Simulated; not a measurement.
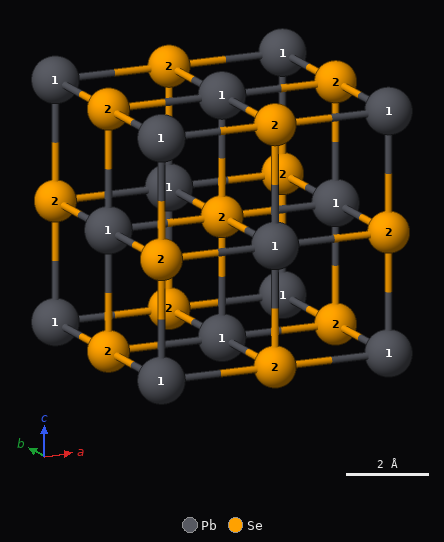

Fig. 1: The structure (ball-and-stick view of the cell 4 times as large as that of the calculation, set on its symmetry axes, seen at an oblique angle; atoms are numbered from 1 in the order of the input). Near neighbours in the crystal (not all of them lie inside the picture): Pb has 6 Se at 3.09 Å; Se has 6 Pb at 3.09 Å.

PbSe: elastic-constant calculation

System: PbSe (Fm-3m, 2 atoms in the cell).
Method: DFT, r2SCAN, PAW with the program's default frozen-core files, scalar-relativistic; elastic constants from stresses of strained cells, no spin polarisation.

The structure derives from an entry of the Crystallography Open Database. It belongs to a series of runs on one base structure; here: elastic constants by PAW. Figures and captions count atoms from 1; the log counts them from 0 in places.

**The program's output**
```
Engine: dft, x86_64-unknown-linux-gnu
Pseudopotentials: kind: paw
Pseudopotential: Pb, paw, valence charge 14, recommended cutoff 500 eV (meta_gga), Pb.paw
Pseudopotential: Se, paw, valence charge 16, recommended cutoff 500 eV (meta_gga), Se.paw
Functional definition: r2SCAN
  parameter k0 = 0.174
  parameter k1 = 0.065
  parameter a1 = 4.9479
  exchange = r2scan_x(k0 = k0, k1 = k1, a1 = a1)
  correlation = r2scan_c
Crystal: 2 atoms, lattice volume = 58.985 Å³
Basis set: ecut = 500 eV, 1459 PW (Γ), exchange–correlation on 128×128×128 points (64 copies of the dense FFT grid, shifted against one another)
Bands: 19, of which v1, the nominal top of the filled ones, is band 15 counted from 1 (14 counted from 0)
Symmetry: 48 space group operations
Space group: Fm-3m (ITA 225), of the structure as read, at distance tolerance 3.9e-5 Å
k-points: 16 of 216
Non-local potential: Pb, projectors of the file, l = 0: 2, l = 1: 2, l = 2: 2, l = 3: 2
Non-local potential: Se, projectors of the file, l = 0: 2, l = 1: 2, l = 2: 3, l = 3: 1
PAW form: soft (Blöchl's): semilocal exchange-correlation on the pseudo side does not see the compensation charge
PAW frozen core: Pb, regenerated for the run's functional (the file was generated under x = pbe(κ = 0.804, μ = 0.2195149727645171), c = pbe(β = 0.06672455060314922))
PAW frozen core: Se, regenerated for the run's functional (the file was generated under x = pbe(κ = 0.804, μ = 0.2195149727645171), c = pbe(β = 0.06672455060314922))
PAW one-centre angular grid: Pb, 590 points (default); XC on 160 Gauss nodes
PAW one-centre angular grid: Se, 590 points (default); XC on 160 Gauss nodes
Initial density: superposition of atomic densities (neutral atoms: chi_scale 0, normalization atom), corrected by the library's trained network
Initial wavefunctions: pseudopotential atomic-orbital guess
Functional: x = r2scan, c = r2scan; τ floored in thin density (d = 2e-4 eV/Å³)
SCF iter   1: F=—  HF=-17400.337160 eV  |F-HF|=—  |Δ(HF+E_count)|=         —  Δρ=6.12e-3  dr2=2.58e-2  dr2_τ=3.65e-3  ethr=1.77e-3  ⟨swp⟩=5.0  Hψ=1247  notcnv=0  defer=24
preconditioner: auto → none  [insulator: Δε(μ)=0.696 eV  Ē_g=16.045 eV  n_scr=14 (ndim 8)  ℏωp=21.6 eV  f_vac=0.023  ε∞_Penn≈2.8]
SCF iter   2: F=—  HF=-17400.334888 eV  |F-HF|=—  |Δ(HF+E_count)|=   2.27e-3  Δρ=1.77e-3  dr2=1.30e-3  dr2_τ=3.11e-4  ethr=8.59e-5  ⟨swp⟩=2.1  Hψ=631  notcnv=0  defer=26
SCF iter   3: F=—  HF=-17400.334927 eV  |F-HF|=—  |Δ(HF+E_count)|=   3.94e-5  Δρ=6.92e-4  dr2=3.32e-4  dr2_τ=1.21e-5  ethr=4.34e-6  ⟨swp⟩=2.4  Hψ=591  notcnv=0  defer=27
SCF iter   4: F=—  HF=-17400.334936 eV  |F-HF|=—  |Δ(HF+E_count)|=   9.18e-6  Δρ=2.84e-4  dr2=2.71e-5  dr2_τ=1.66e-6  ethr=1.11e-6  ⟨swp⟩=2.0  Hψ=413  notcnv=0  defer=26
SCF iter   5: F=—  HF=-17400.334947 eV  |F-HF|=—  |Δ(HF+E_count)|=   1.04e-5  Δρ=4.87e-5  dr2=7.15e-7  dr2_τ=2.08e-8  ethr=9.04e-8  ⟨swp⟩=2.7  Hψ=446  notcnv=0  defer=3
SCF iter   6: F=—  HF=-17400.334947 eV  |F-HF|=—  |Δ(HF+E_count)|=   1.15e-7  Δρ=1.66e-5  dr2=7.04e-8  dr2_τ=2.79e-9  ethr=2.38e-9  ⟨swp⟩=2.0  Hψ=536  notcnv=0  defer=1
SCF iter   7: F=—  HF=-17400.334947 eV  |F-HF|=—  |Δ(HF+E_count)|=   6.05e-8  Δρ=1.26e-6  dr2=8.64e-10  dr2_τ=1.98e-11  ethr=2.35e-10  ⟨swp⟩=3.0  Hψ=544  notcnv=0  defer=1
SCF iter   8: F=—  HF=-17400.334947 eV  |F-HF|=—  |Δ(HF+E_count)|=  4.07e-10  Δρ=1.22e-7  dr2=4.35e-12  dr2_τ=2.24e-13  ethr=2.88e-12  ⟨swp⟩=2.0  Hψ=544  notcnv=0  defer=1
SCF iter   9: F=-17400.334947 eV  HF=-17400.334947 eV  |F-HF|=3.64e-12  |Δ(HF+E_count)|=  3.64e-12  Δρ=1.42e-8  dr2=6.28e-14  dr2_τ=2.16e-15  ethr=1.00e-12  ⟨swp⟩=5.7  Hψ=1739  notcnv=0
SCF 1 converged in 9 iterations: F = -17400.334947 eV  dr2 = 6.28e-14
  greatest PAW one-centre occupation: 1.000 electrons in one spin orbital (limit 2), on the Se atom at site 1 (counted from 0), in its partial waves of l = 2
Initial density: handed on by an earlier stage of this run
Initial wavefunctions: those handed on with the density
iter 1 solved again at ethr=1.00e-12 eV; its pass at ethr=3.10e-3 eV (dr2=9.81e-14 eV) is discarded
SCF iter   1: F=—  HF=-17400.334947 eV  |F-HF|=—  |Δ(HF+E_count)|=         —  Δρ=1.41e-8  dr2=6.33e-14  dr2_τ=2.16e-15  ethr=1.00e-12  ⟨swp⟩=2.1  Hψ=1350  notcnv=0
preconditioner: auto → none  [insulator: Δε(μ)=0.668 eV  Ē_g=15.992 eV  n_scr=14 (ndim 8)  ℏωp=21.6 eV  f_vac=0.029  ε∞_Penn≈2.8]
SCF iter   2: F=-17400.334947 eV  HF=-17400.334947 eV  |F-HF|=3.64e-12  |Δ(HF+E_count)|=  3.64e-12  Δρ=6.36e-9  dr2=1.29e-14  dr2_τ=7.10e-16  ethr=1.00e-12  ⟨swp⟩=4.5  Hψ=1100  notcnv=0
SCF 2 converged in 2 iterations: F = -17400.334947 eV  dr2 = 1.29e-14
Crystal: 2 atoms, lattice volume = 58.690 Å³
Symmetry: 16 space group operations
k-points: 30 of 216
iter 1 solved again at ethr=2.41e-7 eV; its pass at ethr=3.10e-3 eV (dr2=7.24e-5 eV) is discarded
SCF iter   1: F=—  HF=-17400.333629 eV  |F-HF|=—  |Δ(HF+E_count)|=         —  Δρ=2.77e-4  dr2=7.63e-5  dr2_τ=2.85e-4  ethr=2.41e-7  ⟨swp⟩=3.0  Hψ=2987  notcnv=0  defer=56
preconditioner: auto → none  [insulator: Δε(μ)=0.646 eV  Ē_g=16.012 eV  n_scr=14 (ndim 8)  ℏωp=21.7 eV  f_vac=0.027  ε∞_Penn≈2.8]
SCF iter   2: F=—  HF=-17400.334466 eV  |F-HF|=—  |Δ(HF+E_count)|=   8.37e-4  Δρ=1.59e-4  dr2=2.62e-5  dr2_τ=1.42e-6  ethr=2.41e-7  ⟨swp⟩=2.1  Hψ=933  notcnv=0  defer=58
SCF iter   3: F=—  HF=-17400.334460 eV  |F-HF|=—  |Δ(HF+E_count)|=   6.19e-6  Δρ=5.78e-5  dr2=1.94e-6  dr2_τ=5.90e-8  ethr=8.73e-8  ⟨swp⟩=2.0  Hψ=700  notcnv=0  defer=11
SCF iter   4: F=—  HF=-17400.334456 eV  |F-HF|=—  |Δ(HF+E_count)|=   3.79e-6  Δρ=1.45e-5  dr2=9.18e-8  dr2_τ=4.98e-9  ethr=6.47e-9  ⟨swp⟩=2.0  Hψ=731  notcnv=0  defer=2
SCF iter   5: F=—  HF=-17400.334456 eV  |F-HF|=—  |Δ(HF+E_count)|=   3.58e-8  Δρ=4.03e-6  dr2=8.34e-9  dr2_τ=2.95e-10  ethr=3.06e-10  ⟨swp⟩=2.7  Hψ=1010  notcnv=0  defer=2
SCF iter   6: F=—  HF=-17400.334456 eV  |F-HF|=—  |Δ(HF+E_count)|=   2.44e-9  Δρ=5.80e-7  dr2=1.32e-10  dr2_τ=1.00e-11  ethr=2.78e-11  ⟨swp⟩=2.8  Hψ=983  notcnv=0  defer=2
SCF iter   7: F=—  HF=-17400.334456 eV  |F-HF|=—  |Δ(HF+E_count)|=  1.13e-10  Δρ=1.66e-7  dr2=8.03e-12  dr2_τ=7.16e-13  ethr=4.40e-13 (applied; sched 1.00e-12)  ⟨swp⟩=2.0  Hψ=1020  notcnv=0  defer=2
SCF iter   8: F=—  HF=-17400.334456 eV  |F-HF|=—  |Δ(HF+E_count)|=    0.00e0  Δρ=2.99e-8  dr2=1.89e-13  dr2_τ=1.71e-14  ethr=2.68e-14 (applied; sched 1.00e-12)  ⟨swp⟩=2.0  Hψ=870  notcnv=0  defer=2
SCF iter   9: F=-17400.334456 eV  HF=-17400.334456 eV  |F-HF|=3.64e-12  |Δ(HF+E_count)|=  7.28e-12  Δρ=2.07e-9  dr2=3.00e-15  dr2_τ=2.94e-16  ethr=1.00e-12  ⟨swp⟩=4.5  Hψ=1937  notcnv=0
SCF 3 converged in 9 iterations: F = -17400.334456 eV  dr2 = 3.00e-15
Crystal: 2 atoms, lattice volume = 59.280 Å³
iter 1 solved again at ethr=1.02e-10 eV; its pass at ethr=3.10e-3 eV (dr2=3.05e-8 eV) is discarded
SCF iter   1: F=—  HF=-17400.334259 eV  |F-HF|=—  |Δ(HF+E_count)|=         —  Δρ=2.54e-5  dr2=2.88e-8  dr2_τ=5.56e-8  ethr=1.02e-10  ⟨swp⟩=2.1  Hψ=2750  notcnv=0  defer=31
preconditioner: auto → none  [insulator: Δε(μ)=0.683 eV  Ē_g=15.975 eV  n_scr=14 (ndim 8)  ℏωp=21.6 eV  f_vac=0.030  ε∞_Penn≈2.8]
SCF iter   2: F=—  HF=-17400.334260 eV  |F-HF|=—  |Δ(HF+E_count)|=   1.19e-6  Δρ=1.28e-5  dr2=8.79e-9  dr2_τ=2.55e-8  ethr=9.61e-11  ⟨swp⟩=2.2  Hψ=876  notcnv=0  defer=31
SCF iter   3: F=—  HF=-17400.334260 eV  |F-HF|=—  |Δ(HF+E_count)|=   7.39e-8  Δρ=5.72e-6  dr2=1.15e-9  dr2_τ=5.25e-9  ethr=2.93e-11  ⟨swp⟩=2.0  Hψ=720  notcnv=0  defer=31
SCF iter   4: F=—  HF=-17400.334260 eV  |F-HF|=—  |Δ(HF+E_count)|=   2.55e-8  Δρ=2.46e-6  dr2=1.34e-10  dr2_τ=9.70e-10  ethr=3.82e-12  ⟨swp⟩=2.9  Hψ=1017  notcnv=0  defer=31
SCF iter   5: F=—  HF=-17400.334260 eV  |F-HF|=—  |Δ(HF+E_count)|=   6.74e-9  Δρ=7.19e-7  dr2=1.04e-11  dr2_τ=8.23e-11  ethr=4.47e-13 (applied; sched 1.00e-12)  ⟨swp⟩=2.8  Hψ=989  notcnv=0  defer=31
SCF iter   6: F=—  HF=-17400.334260 eV  |F-HF|=—  |Δ(HF+E_count)|=  6.95e-10  Δρ=1.01e-7  dr2=3.01e-13  dr2_τ=1.54e-12  ethr=3.47e-14 (applied; sched 1.00e-12)  ⟨swp⟩=2.2  Hψ=839  notcnv=0  defer=31
SCF iter   7: F=-17400.334260 eV  HF=-17400.334260 eV  |F-HF|=0.00e0  |Δ(HF+E_count)|=  1.46e-11  Δρ=4.32e-9  dr2=3.76e-15  dr2_τ=1.56e-15  ethr=1.00e-12  ⟨swp⟩=4.3  Hψ=1898  notcnv=0
SCF 4 converged in 7 iterations: F = -17400.334260 eV  dr2 = 3.76e-15
Crystal: 2 atoms, lattice volume = 58.984 Å³
Symmetry: 8 space group operations
k-points: 46 of 216
iter 1 solved again at ethr=5.86e-8 eV; its pass at ethr=3.10e-3 eV (dr2=1.76e-5 eV) is discarded
SCF iter   1: F=—  HF=-17400.334674 eV  |F-HF|=—  |Δ(HF+E_count)|=         —  Δρ=1.05e-4  dr2=8.98e-6  dr2_τ=7.39e-5  ethr=5.86e-8  ⟨swp⟩=3.4  Hψ=4714  notcnv=0  defer=90
preconditioner: auto → none  [insulator: Δε(μ)=0.641 eV  Ē_g=15.991 eV  n_scr=14 (ndim 8)  ℏωp=21.6 eV  f_vac=0.029  ε∞_Penn≈2.8]
SCF iter   2: F=—  HF=-17400.334862 eV  |F-HF|=—  |Δ(HF+E_count)|=   1.89e-4  Δρ=4.87e-5  dr2=3.26e-6  dr2_τ=4.67e-8  ethr=2.99e-8  ⟨swp⟩=2.1  Hψ=1400  notcnv=0  defer=73
SCF iter   3: F=—  HF=-17400.334862 eV  |F-HF|=—  |Δ(HF+E_count)|=   4.25e-7  Δρ=2.06e-5  dr2=3.09e-7  dr2_τ=7.82e-9  ethr=1.09e-8  ⟨swp⟩=2.0  Hψ=1229  notcnv=0  defer=13
SCF iter   4: F=—  HF=-17400.334863 eV  |F-HF|=—  |Δ(HF+E_count)|=   4.97e-8  Δρ=6.88e-6  dr2=1.93e-8  dr2_τ=2.88e-10  ethr=1.03e-9  ⟨swp⟩=2.0  Hψ=1158  notcnv=0  defer=12
SCF iter   5: F=—  HF=-17400.334863 eV  |F-HF|=—  |Δ(HF+E_count)|=   1.86e-8  Δρ=2.27e-6  dr2=5.36e-9  dr2_τ=2.05e-10  ethr=6.43e-11  ⟨swp⟩=2.1  Hψ=1279  notcnv=0  defer=12
SCF iter   6: F=—  HF=-17400.334863 eV  |F-HF|=—  |Δ(HF+E_count)|=   1.46e-9  Δρ=7.97e-7  dr2=2.61e-10  dr2_τ=1.59e-11  ethr=1.79e-11  ⟨swp⟩=2.5  Hψ=1483  notcnv=0  defer=12
SCF iter   7: F=—  HF=-17400.334863 eV  |F-HF|=—  |Δ(HF+E_count)|=  2.69e-10  Δρ=1.23e-7  dr2=7.73e-12  dr2_τ=1.13e-12  ethr=8.69e-13 (applied; sched 1.00e-12)  ⟨swp⟩=2.0  Hψ=1238  notcnv=0  defer=12
SCF iter   8: F=—  HF=-17400.334863 eV  |F-HF|=—  |Δ(HF+E_count)|=  2.18e-11  Δρ=2.44e-8  dr2=2.66e-13  dr2_τ=3.07e-14  ethr=2.58e-14 (applied; sched 1.00e-12)  ⟨swp⟩=2.0  Hψ=1334  notcnv=0  defer=12
SCF iter   9: F=-17400.334863 eV  HF=-17400.334863 eV  |F-HF|=3.64e-12  |Δ(HF+E_count)|=    0.00e0  Δρ=6.95e-9  dr2=1.28e-14  dr2_τ=1.44e-15  ethr=1.00e-12  ⟨swp⟩=4.7  Hψ=2969  notcnv=0
SCF 5 converged in 9 iterations: F = -17400.334863 eV  dr2 = 1.28e-14
iter 1 solved again at ethr=1.50e-11 eV; its pass at ethr=3.10e-3 eV (dr2=4.50e-9 eV) is discarded
SCF iter   1: F=—  HF=-17400.334861 eV  |F-HF|=—  |Δ(HF+E_count)|=         —  Δρ=1.65e-5  dr2=4.25e-9  dr2_τ=3.03e-9  ethr=1.50e-11  ⟨swp⟩=2.9  Hψ=4344  notcnv=0  defer=48
preconditioner: auto → none  [insulator: Δε(μ)=0.644 eV  Ē_g=15.991 eV  n_scr=14 (ndim 8)  ℏωp=21.6 eV  f_vac=0.029  ε∞_Penn≈2.8]
SCF iter   2: F=—  HF=-17400.334862 eV  |F-HF|=—  |Δ(HF+E_count)|=   1.28e-6  Δρ=8.22e-6  dr2=1.21e-9  dr2_τ=1.12e-8  ethr=1.42e-11  ⟨swp⟩=2.0  Hψ=1334  notcnv=0  defer=47
SCF iter   3: F=—  HF=-17400.334862 eV  |F-HF|=—  |Δ(HF+E_count)|=   2.37e-7  Δρ=3.88e-6  dr2=2.19e-10  dr2_τ=2.50e-9  ethr=4.02e-12  ⟨swp⟩=2.0  Hψ=1104  notcnv=0  defer=47
SCF iter   4: F=—  HF=-17400.334863 eV  |F-HF|=—  |Δ(HF+E_count)|=   6.81e-8  Δρ=2.80e-7  dr2=5.71e-12  dr2_τ=1.23e-11  ethr=7.31e-13 (applied; sched 1.00e-12)  ⟨swp⟩=2.7  Hψ=1473  notcnv=0  defer=47
SCF iter   5: F=—  HF=-17400.334863 eV  |F-HF|=—  |Δ(HF+E_count)|=  3.49e-10  Δρ=3.47e-8  dr2=7.69e-13  dr2_τ=2.86e-14  ethr=1.90e-14 (applied; sched 1.00e-12)  ⟨swp⟩=2.9  Hψ=1544  notcnv=0  defer=47
SCF iter   6: F=-17400.334863 eV  HF=-17400.334863 eV  |F-HF|=3.64e-12  |Δ(HF+E_count)|=    0.00e0  Δρ=7.52e-9  dr2=1.75e-14  dr2_τ=1.16e-15  ethr=1.00e-12  ⟨swp⟩=3.0  Hψ=3197  notcnv=0
SCF 6 converged in 6 iterations: F = -17400.334863 eV  dr2 = 1.75e-14
SCF converged after 2 iterations
Free energy (F): -17400.334947 eV
Harris-Foulkes:  -17400.334947 eV  (|F-HF|=3.64e-12)
Internal energy: -17400.334947 eV  (E = F + TS)
E sigma→0 (E₀):  -17400.334947 eV
Fermi energy:    8.403178 eV
--- Per-component energies (eV) ---
  E_band       = -457.283131
  E_kinetic    = 405.120164
  E_local      = -3576.225293  (includes V_loc(G=0)·N_el)
  E_nonlocal   = -244.729120
  E_hartree    = 1663.138883
  E_xc         = -307.230570
  E_vxc        = -251.355021  (∫ρ·V_xc dr)
  E_paw        = -12356.129315  (= ΣΔE_a)
  E_vpaw       = -132.038091  (= ΣTr[D̂ρ^β])
  E_aug_tail   = -0.000181  (compensation charges beyond the density's cutoff)
  E_vtau       = 15.666644  (kinetic-family band-sum trace: ∫τ·v_τ [+ j·A + Jᵃ·Aᵃ] dr)
  E_ewald      = -2983.480246
  E_core_change = -0.799268  (= ΣΔE_core)
  E_smearing   = -0.000000  (= −TS)
  E_closure    = 0.000000  (closes the sum)
  Σ components = -17400.334947   (vs F -17400.334947, Δ=0.00e0)
--- Forces (eV/Å), atoms counted from 1 ---
  atom   1  Pb    -0.00000000    -0.00000000    -0.00000000
  atom   2  Se    -0.00000000    -0.00000000    -0.00000000
  max |Σ_I F_I| component: 8.94e-30 eV/Å
--- Stress (GPa, compression-positive) ---
       -0.059838      -0.000000      -0.000000
        0.000000      -0.059838       0.000000
        0.000000      -0.000000      -0.059838
  P = ⅓ Tr σ = -0.0598 GPa (-0.598 kbar)
--- Band table (eV; the first three rows and the last of 16) ---
  k-point 0: bands = ["-39.4942", "-39.4942", "-39.4909", "-39.4909", "-39.4909", "-9.0501", "-9.0501", "-9.0501", "-9.0409", "-9.0409", "-5.4824", "2.0365", "6.5204", "6.5204", "6.5204", "13.3947", "13.3947", "13.3947", "15.4393"]
  k-point 1: bands = ["-39.4942", "-39.4942", "-39.4909", "-39.4908", "-39.4908", "-9.0593", "-9.0540", "-9.0407", "-9.0407", "-9.0367", "-5.2061", "1.3414", "6.1591", "6.1591", "7.5525", "10.7316", "13.2733", "13.2733", "14.0906"]
  k-point 2: bands = ["-39.4942", "-39.4942", "-39.4909", "-39.4908", "-39.4908", "-9.1202", "-9.0617", "-9.0283", "-9.0209", "-9.0209", "-4.5195", "0.7707", "5.3088", "5.5043", "5.5043", "12.5945", "12.9433", "13.8060", "13.8060"]
  k-point 15: bands = ["-39.4942", "-39.4942", "-39.4908", "-39.4908", "-39.4908", "-9.1107", "-9.0491", "-9.0375", "-9.0355", "-9.0154", "-4.1665", "0.0597", "4.6954", "4.9046", "7.5718", "10.3644", "12.9880", "13.3753", "16.4036"]
--- Elastic constants: 2 strain directions × 2 members + reference (group order 48) ---
  dense FFT box of the reference and of every strained cell: 32×32×32
  strains applied: 11, 23; error gains: componentwise 1.00 (the most a stress slope's error grows in a printed constant), spectral 1.73 (1 for all six strains in a standard setting)
  C = ∂σ_k/∂η_j (tension-positive GPa; Voigt order 11 22 33 23 13 12):
       128.020     12.847     12.847      0.000      0.000     -0.000
        12.847    128.020     12.847      0.000      0.000     -0.000
        12.847     12.847    128.020      0.000      0.000     -0.000
        -0.000      0.000      0.000     18.402      0.000      0.000
        -0.000     -0.000      0.000      0.000     18.402     -0.000
        -0.000      0.000     -0.000      0.000     -0.000     18.402
  reference stress σ⁰ (GPa):      0.060      0.060      0.060      0.000      0.000     -0.000
  C* (energy form; C + prestress term) asymmetry max|C*_kj − C*_jk| = 7.105e-15 GPa — a small one proves nothing (zero by symmetry where the batch's group is 432, −43m or m−3m); a large one is finite-difference/SCF noise where every solve meets its electron count
  moduli (Voigt/Reuss/Hill, GPa): K = 51.24/51.24/51.24   G = 34.08/25.28/29.68   E = 74.63   ν = 0.257
  mechanically stable: yes (min eigenvalue of sym C = 18.40 GPa)
  strain η (Voigt 11):  stress-route row diagonal C_11 = 128.02 GPa, energy-path curvature d²(F+E_count+ΔE)/dδ²/Ω₀ = 127.98 GPa
         δ    σ_11 (GPa)             F (eV)   n_scf  n_hpsi   n_pw
    -5.000e-3      -0.6015      -17400.3344559       9   11779   1516   relax 0 steps, max|allowed force component| 1.77e-30 eV/Å
     5.000e-3       0.6787      -17400.3342603       7    9699   1524   relax 0 steps, max|allowed force component| 1.38e-30 eV/Å
  strain η (Voigt 23):  stress-route row diagonal C_44 = 18.40 GPa, energy-path curvature d²(F+E_count+ΔE)/dδ²/Ω₀ = 18.37 GPa
         δ    σ_23 (GPa)             F (eV)   n_scf  n_hpsi   n_pw
    -5.000e-3      -0.0920      -17400.3348625       9   17740   1524   relax 0 steps, max|allowed force component| 5.52e-30 eV/Å
     5.000e-3       0.0920      -17400.3348625       6   13930   1524   relax 0 steps, max|allowed force component| 4.50e-29 eV/Å
```

**File elastic.tsv**
```
# convention: tension-positive GPa; Voigt order 11 22 33 23 13 12; engineering shear strains; stresses and constants hold the Pulay correction, whose part of sigma0, of c and of each member's stress the lines and columns named pulay_correction_..._gpa give (of
# sigma0_gpa = 5.9838287483e-2 5.9838287483e-2 5.9838287483e-2 9.2644447322e-17 6.9483335492e-17 -2.3161111831e-17
# pulay_correction_sigma0_gpa = -5.6268179323e-3 -5.6268179323e-3 -5.6268179323e-3 8.4818524770e-21 2.2971683792e-21 1.9437578593e-21
# c_energy_asymmetry_gpa = 7.1054273576e-15
# group_order = 48
# error_gain_componentwise = 1.0000000000e0	error_gain_spectral = 1.7320508076e0
# k_voigt_gpa = 5.1237709205e1	k_reuss_gpa = 5.1237709205e1	k_hill_gpa = 5.1237709205e1
# g_voigt_gpa = 3.4075945307e1	g_reuss_gpa = 2.5283887858e1	g_hill_gpa = 2.9679916582e1
# youngs_gpa = 7.4629757500e1	poisson = 2.5724338364e-1
# min_eigenvalue_gpa = 1.8402189080e1	stable = true
# k	c_k1_gpa	c_k2_gpa	c_k3_gpa	c_k4_gpa	c_k5_gpa	c_k6_gpa	c_energy_k1_gpa	c_energy_k2_gpa	c_energy_k3_gpa	c_energy_k4_gpa	c_energy_k5_gpa	c_energy_k6_gpa	pulay_correction_c_k1_gpa	pulay_correction_c_k2_gpa	pulay_correction_c_k3_gpa	pulay_correction_c_k4_gpa	pu
```

This output came from the following input.

**The input**
```yaml
crystal:
  lattice:
    - [3.0896071229, 3.0896071229, 0.0]
    - [-3.0896071229, 3.0896071229, 0.0]
    - [0.0, 3.0896071229, 3.0896071229]
  atoms:
    - { symbol: Pb, position: [0.0, 0.0, 0.0] }
    - { symbol: Se, position: [0.5, 0.5, 0.0] }
kpoints:
  mp_grid: { grid: [6, 6, 6] }
scf:
  occupations: { method: fixed }
hamiltonian:
  xc: r2scan
  pseudopotentials: { kind: paw }
elastic:
  mode: relaxed_ion
  stencil: two_point
  amplitude: 0.005
```

Launch command:
```bash
dft run input.yaml --threads 1 --pin off --max-ram 3072MiB --backend cpu --events-out ev --progress --plain --runs-dir out
```

**Key numbers**

- outcome: converged
- space group (tolerance 0.01 Å): Fm-3m (225)
- electrons treated: 30
- free energy: −17400.3349 eV
- Fermi energy: 8.403 eV
- gap on the k-point mesh: 0.67 eV
- pressure: −0.06 GPa
- largest force (length of the vector): under 0.001 eV/Å
- hardware: 1 thread of Intel Xeon (Granite Rapids), 64 GiB of memory available, shared host
- wall time: 19 s
- peak memory: 0.57 GiB

**Notes**

Spin–orbit coupling is left out, which matters for Pb.
